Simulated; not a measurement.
## CsHgF3 (Pm-3m):H_F, thermodynamic levels from a 40-atom cell

Aim: at which Fermi levels does H_F in CsHgF3 (Pm-3m) change its charge? The model is a cell of 40 host atoms with 1 F taken out and 1 H put in.

Method: place-levels on PBEsol runs: charge-transition levels and formation energies with image-charge correction and potential alignment at the atomic sites.

### Step 1. The structure

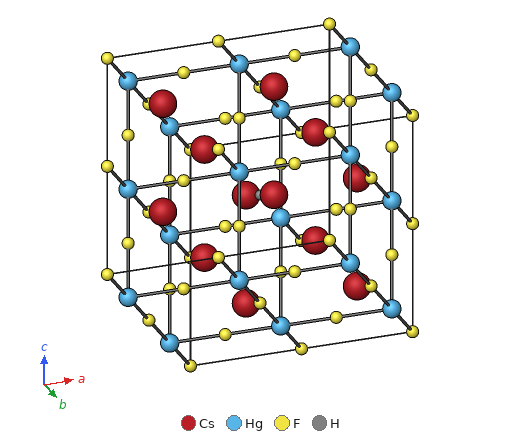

The starting structure, seen from a free direction (caesium red, mercury blue, fluorine yellow, hydrogen grey). Some periodic images of atoms are drawn too.

The cell holds 40 atoms: 8 Cs, 8 Hg, 23 F and 1 H. Its edges and angles: a = 9.143 Å, b = 9.143 Å, c = 9.143 Å, α = 90.0°, β = 90.0°, γ = 90.0°. It derives from CsHgF3 (space group Pm-3m). Nearest the centre at fractional (0.250, 0.500, 0.250): H15 at 0.00 Å, Hg2 at 2.29 Å, Hg12 at 2.29 Å, F13 at 3.23 Å, F9 at 3.23 Å, F3 at 3.23 Å, F4 at 3.23 Å, F14 at 3.23 Å.

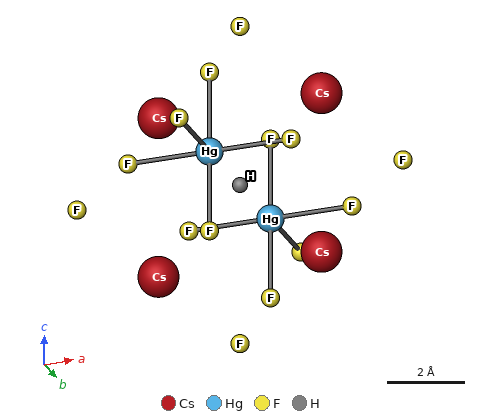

The atoms within 5 Å of the centre.

Structure file:

```xyz
40
Lattice="9.1429 0.0000 0.0000 0.0000 9.1429 0.0000 0.0000 0.0000 9.1429" Properties=species:S:1:pos:R:3 pbc="T T T"
Cs    0.0000    0.0000    0.0000
Hg    2.2857    2.2857    2.2857
F     0.0000    2.2857    2.2857
F     2.2857    2.2857    0.0000
F     2.2857    0.0000    2.2857
Cs    0.0000    0.0000    4.5715
Hg    2.2857    2.2857    6.8572
F     0.0000    2.2857    6.8572
F     2.2857    2.2857    4.5715
F     2.2857    0.0000    6.8572
Cs    0.0000    4.5715    0.0000
Hg    2.2857    6.8572    2.2857
F     0.0000    6.8572    2.2857
F     2.2857    6.8572    0.0000
H     2.2857    4.5715    2.2857
Cs    0.0000    4.5715    4.5715
Hg    2.2857    6.8572    6.8572
F     0.0000    6.8572    6.8572
F     2.2857    6.8572    4.5715
F     2.2857    4.5715    6.8572
Cs    4.5715    0.0000    0.0000
Hg    6.8572    2.2857    2.2857
F     4.5715    2.2857    2.2857
F     6.8572    2.2857    0.0000
F     6.8572    0.0000    2.2857
Cs    4.5715    0.0000    4.5715
Hg    6.8572    2.2857    6.8572
F     4.5715    2.2857    6.8572
F     6.8572    2.2857    4.5715
F     6.8572    0.0000    6.8572
Cs    4.5715    4.5715    0.0000
Hg    6.8572    6.8572    2.2857
F     4.5715    6.8572    2.2857
F     6.8572    6.8572    0.0000
F     6.8572    4.5715    2.2857
Cs    4.5715    4.5715    4.5715
Hg    6.8572    6.8572    6.8572
F     4.5715    6.8572    6.8572
F     6.8572    6.8572    4.5715
F     6.8572    4.5715    6.8572
```

The host's dielectric constants go in as inputs: 3.33 for the electrons alone, 15.26 with the ions, computed on the host (DFPT, PBEsol).

The cell's shortest repeat is 9.1 Å.

### Step 2. The runs of each charge state

A transition level is the Fermi level at which two charge states cost the same, so each charge needs its own total energy, at its own relaxed structure.

Each atom starts 0.05 Å or so off its site in a random direction: a symmetric start keeps its symmetry, and would miss off-centre moves and Jahn–Teller distortions. Forces are taken at the zone centre alone. The cell holds 1 electron more than the neutral one, with a uniform background that keeps it neutral on the whole. The electron count is odd, so at least one spin is unpaired; this run locks the moment at 1 μB.

One state's input; the others differ in charge, spin, start and seed, and in occupations where the table says so.

Contents of qm1_M1.relax/input.yaml:

```yaml
crystal:
  lattice:
    - [4.57145785, 0.0, 0.0]
    - [0.0, 4.57145785, 0.0]
    - [0.0, 0.0, 4.57145785]
  atoms:
    - { symbol: Cs, position: [0.0, 0.0, 0.0] }
    - { symbol: Hg, position: [0.5, 0.5, 0.5] }
    - { symbol: F, position: [0.0, 0.5, 0.5] }
    - { symbol: F, position: [0.5, 0.5, 0.0] }
    - { symbol: F, position: [0.5, 0.0, 0.5] }
  supercell: [2, 2, 2]
  defects: [{ substitution: { at: 14, symbol: H } }]
total_charge: -1
basis:
  ecutwfc: 420
  xc_grid: 2
hamiltonian:
  xc: pbesol
kpoints:
  mp_grid: { grid: [1, 1, 1] }
magnetization:
  spin_polarized: true
  initial_magnetization: 1
  spin_locking: { lock_magnetization: hard }
scf:
  occupations: { method: fixed }
  max_iter: 60
output:
  forces: true
  charged_corrections: { epsilon: 3.33, static_epsilon: 15.26 }
relax:
  f_tol: 0.02
  max_steps: 80
  random_displacement: { amplitude: 0.05, seed: 6803 }
checkpoint:
  write: "../qm1_M1.relax.run"
  compress: false
  write_wavefunctions: true
  write_every: 100000
```

Started as:

```bash
$ dft run input.yaml --threads 4 --pin off --max-ram 6594MiB --backend cpu --events-out ev --progress --plain --runs-dir out
```

Defect states can disperse in a cell of this size, so the energy is taken again at a 2×2×2 shifted mesh, on the relaxed structure.

The run of this state that the levels use, under PBEsol:

Contents of qm1_M1.point/input.yaml:

```yaml
crystal:
  checkpoint: "../qm1_M1.relax.run"
  host: checkpoint
total_charge: -1
basis:
  ecutwfc: 420
  xc_grid: 2
hamiltonian:
  xc: pbesol
kpoints:
  mp_grid: { grid: [2, 2, 2], shift: [0.5, 0.5, 0.5] }
magnetization:
  spin_polarized: true
  initial_magnetization: 1
  spin_locking: { lock_magnetization: hard }
scf:
  occupations: { method: fermi_dirac, width: 0.01 }
  max_iter: 60
output:
  forces: true
  eigenvalues: true
  charged_corrections:
    epsilon: 3.33
    static_epsilon: 15.26
    defect_position: [0.25, 0.5, 0.25]
  eigenstates: { localisation: true }
  populations: true
  efg: {}
  band_densities: [{ bands: [v1, v1] }, { bands: [c1, c1] }]
  write_density: true
  write_potential: true
  volumetric_format: npy
checkpoint:
  read: "../qm1_M1.relax.run"
  write: "../qm1_M1.point.run"
  compress: false
  write_wavefunctions: false
  write_every: 100000
```

Relaxations under PBEsol at the zone centre alone; times on 4 threads of Arm Neoverse V2, shared host:

```
charge  moment (μB)  occupations        outcome  steps  largest displacement against the far atoms (Å)     time
    −1            1        fixed      converged     10                                            0.39     72 s
     0            0        fixed      converged     11                                            0.52     33 s
    +1            1        fixed  not converged      -                                               -     29 s
    +1            1  fermi-dirac      converged      9                                            0.53  2.4 min
```

Single points under PBEsol at a 2×2×2 shifted mesh; times on 4 threads of Arm Neoverse V2, shared host:

```
charge  moment (μB)  occupations    outcome     time
    −1            1  fermi-dirac  converged  1.9 min
     0            0  fermi-dirac  converged     47 s
    +1            1  fermi-dirac  converged  2.1 min
```

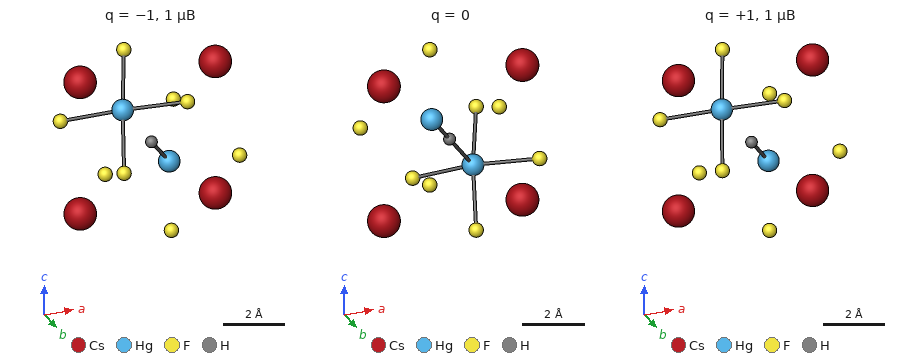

The structures near the centre after relaxation with PBEsol, by charge.

Distances (Å) from H15 to the nearest atoms after relaxation with PBEsol:

```
charge  moment (μB)       1.       2.      3.      4.      5.      6.
    −1            1  Hg 1.65  Hg 2.71  F 3.06  F 3.06  F 3.06  F 3.06
     0            0  Hg 1.65  Hg 2.17  F 3.03  F 3.03  F 3.03  F 3.03
    +1            1  Hg 1.61  Hg 2.81  F 3.01  F 3.02  F 3.02  F 3.02
```

### Step 3. Placing the levels, PBEsol

A charged cell interacts with its images and the background, and its potential has another zero than the host's. place-levels removes the first by a point-charge model, screened by the static dielectric constant since the ions have relaxed around the charge, and the second by comparing potentials at atoms far from the defect.

The host is a run of the defect-free crystal in the same cutoffs, grids and k-points, so that basis and sampling errors cancel in part in the differences. The host is run in a cell of 5 atoms on a matching mesh. Its band edges are searched through the zone by a band path, so the gap is smaller than, or equal to, that on the mesh. Chemical potentials are energies per atom of F (F2 molecule) and H (H2 molecule), run with the same functional and cutoff.

Contents of levels.point.yaml:

```yaml
host:
  run: host.point.run
states: [qm1_M1.point.run, q0.point.run, qp1_M1.point.run]
geometry_from:
  qm1_M1.point.run: qm1_M1.relax.run
  q0.point.run: q0.relax.run
  qp1_M1.point.run: qp1_M1.relax_smeared.run
chemical_potentials:
  F:
    energy: -797.642924
    dataset: <sha256 of the dataset>
  H:
    energy: -15.609288
    dataset: "<sha256 of the dataset>"
```

Started as:

```bash
$ dft place-levels levels.point.yaml -- --threads 4 --pin off --max-ram 6594MiB
```

Numbers of over 12 decimals in the logs are rounded to 6 here.

Output:

```text
[... repeated set-up lines and file paths are left out, and long positions are rounded to six places ...]
(+1/0) 0.000 eV above the valence edge (-0.136 eV without the band-filling correction), 0.529 eV under the conduction edge
(0/-1) 0.610 eV above the valence edge (+1.778 eV without the band-filling correction), in the conduction band
formation energy of charge +1: +2.701 eV with the Fermi level at the valence edge
formation energy of charge 0: +2.701 eV with the Fermi level at the valence edge
formation energy of charge -1: +3.312 eV with the Fermi level at the valence edge
  edges by pbesol, gap 0.529 eV; the host is sampled to repeats of 25.86 Å
  the defect's cells are sampled to repeats of 25.86 Å, like sampling
  charge +1: -172474.4264 eV with its correction of -0.062 eV, at epsilon 15.26, aligned at sites: -0.2080 eV, mean over 25 atomic sites at or beyond 4.57 Å from the defect at [0.2500, 0.5000, 0.2500], with +0.000000 for the charge's moments and without [...]
  states[2] (qp1_M1.point.run): levels filled in part (TS 0.005 eV): its energy is of no whole electron's
  charge 0: +0.000 eV for its dipole among its images, +0.000 omitted
  charge -1: -172461.5912 eV with its correction of +0.062 eV, at epsilon 15.26, aligned at sites: +0.0841 eV, mean over 25 atomic sites at or beyond 4.57 Å from the defect at [0.2500, 0.5000, 0.2500], with +0.002167 for the charge's moments and without [...]
  of states[2] (qp1_M1.point.run): how wide its charge is, is not read beside other atoms or cores, and a band state would take no correction. [...]
  of states[1] (q0.point.run): its alignment with the host at atomic sites is doubtful: the mean over the far sites moves by +0.0620 eV from their farther parts to their nearer, more than 0.05 eV. [...]
  of states[0] (qm1_M1.point.run): how wide its charge is, is not read beside other atoms or cores, and a band state would take no correction. [...]
```

Elapsed: 0.14 s, on 4 threads of Arm Neoverse V2, shared host.

Levels between the charges placed, in eV above the valence top:

```
        gap (eV)  (+1/0)  (0/−1)
PBEsol      0.53    0.00    0.61
```

Corrections by state:

```
charge  moment (μB)  image terms and alignment (eV)  band filling (eV)  ε used  over the lowest of its charge, as the program ranks them, band filling apart (eV)
    +1          1.0                          -0.062             -0.136   15.26                                                                              0.000
     0          0.0                           0.000                  -       -                                                                              0.000
    −1          1.0                           0.062             -1.168   15.26                                                                              0.000
```

From the program's caveats on the states, each cut to its opening words:

- charge +1 (1 μB), −1 (1 μB): how wide its charge is, is not read beside other atoms or cores, and a band state would take no correction
- charge +1 (1 μB): a band-filling correction moves a carrier to the host's band edge, which changes its energy by -0.136 eV
- charge +1 (1 μB): its alignment with the host at atomic sites is doubtful: the mean over the far sites moves by -0.0637 eV from their farther parts to their nearer, more than [...]
- charge +1 (1 μB): the host's ions (past the first shell or, of a walk that freed a part, those that it held) aren't shown at rest: they stand up to 0.353 Å off their sites, 1.19 [...]
- charge +1 (1 μB): the far atoms show a dipole or second moment of the defect's charge, for which the correction takes or leaves out 0.096 eV: further moments aren't read, and [...]
- charge +1 (1 μB): its displacements don't fall off away from the defect: farther atoms stand 0.089 Å off the host's places
- charge 0: its alignment with the host at atomic sites is doubtful: the mean over the far sites moves by +0.0620 eV from their farther parts to their nearer, more than [...]
- charge 0: its displacements don't fall off away from the defect: farther atoms stand 0.062 Å off the host's places
- charge −1 (1 μB): a band-filling correction moves a carrier to the host's band edge, which changes its energy by -1.168 eV
- charge −1 (1 μB): the host's ions (past the first shell or, of a walk that freed a part, those that it held) aren't shown at rest: they stand up to 0.378 Å off their sites, 1.07 [...]

Formation energies (eV), elemental references (Δμ(F) = 0.00 eV, Δμ(H) = 0.00 eV):

```
charge  Fermi level at the valence top  at the conduction bottom
    +1                            2.70                      3.23
     0                            2.70                      2.70
    −1                            3.31                      2.78
```

### Step 4. Outcome

| Property | Result |
| --- | --- |
| gap of the host | 0.53 eV (PBEsol) |
| level (plus 1/0) | 0.00 eV above the valence top (-0.14 eV above the valence top without the band-filling term) |
| level (0/minus 1) | 0.61 eV above the valence top, past the conduction bottom (1.78 eV above the valence top without the band-filling term) |
| lowest of the charges placed, just above the valence top (0.02 eV) | 0 |
| lowest of the charges placed, just below the conduction bottom (0.02 eV) | 0 |
| lowest formation energy at mid-gap of the charges run, elemental references | 2.70 eV |

Of the charges placed (−1, 0 and +1), 0 is the lowest from 0.02 eV above the valence top to 0.02 eV below the conduction bottom, a gap of 0.53 eV. States placed: +1 at 1 μB; 0 at 0 μB; −1 at 1 μB. Other spin states or structures, where not listed, weren't placed. The program finds carriers beyond a band edge of the host and adds a band-filling term at charge −1 (-1.17 eV) and +1 (-0.14 eV); steps to such a charge show no bound level, and a defect level inside a band would be read the same way. H is taken at its element; compounds, which aren't counted here, bound the chemical potentials and would shift these formation energies. The program doubts the alignment of potentials for at least one state, a sign that the cell is small. Limits: PBEsol makes the gap too small and tends to spread out bound carriers; where a gas molecule sets a chemical potential or the host's formation energy, its binding is uncorrected; spin–orbit coupling, which can matter with heavy atoms, is left out; force components of up to 0.36 eV/Å remain in a run at the final settings.

[Logs are printed without paths, hosts, clocks, repeated set-up lines and the standing remarks that a program may print on its own settings, such as how far it seeks lower states.]

[Hosts, paths, dates, database ids (printed as entryN), source tags and the programs' standing remarks are cut or masked in the printed files.]

[Where a table of states has a column of steps, it counts the stored structures, which are thinned; the runs took as many ionic steps or more.]

[A defect's name tells the site on which it was built; relaxed atoms can leave that site.]

[For some hosts the program warned that the k-mesh of the response run may be too coarse for force constants and the static dielectric constant; such warnings are not shown here.]
